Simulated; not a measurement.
# Real and imaginary parts of ε for CdSe

Cadmoselite (CdSe), hexagonal, space group P6₃mc (No. 186), with a = 4.300 Å and c = 7.020 Å. The run used LDA, from independent transitions between the bands, on a mesh of 9 × 9 × 5 k-points with the bands interpolated in between, with Gaussian lines of 0.17 eV full width.

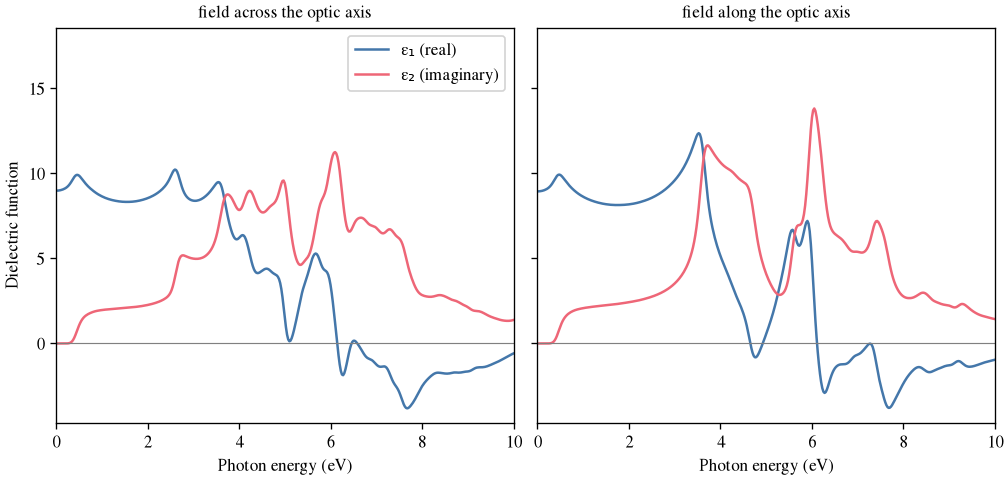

The curve of ε₁ starts from ε∞ = 8.99 with the field across the optic axis, which gives a refractive index of 3.00 for light well below the gap. ε₂ is largest at 6.1 eV, where it reaches 11.3, with further clear peaks at 3.8, 4.2 and 5.0 eV. ε₁ first turns negative at 6.1 eV. With the field along the optic axis, ε₁ starts from 8.95 (an index of 2.99). ε₂ is largest at 6.0 eV, where it reaches 13.8, with further clear peaks at 3.7 and 7.4 eV. ε₁ first turns negative at 4.7 eV. The smallest vertical gap is 0.43 eV; what little ε₂ shows below it comes from the line width.

Excitons are missing, so measured absorption is stronger near its onset. Local fields are left out too. The gap of LDA is as a rule too small: direct transitions that show just above it here may need more energy in the real crystal.

Values given without a source come from calculations.

Measured cost: 89 s on 4 threads of Arm Neoverse V1, shared host (SCF, optical response and bands, LDA, CdSe, 4 atoms, k-mesh 6×6×3, cutoff 420 eV, dense mesh 9×9×5).
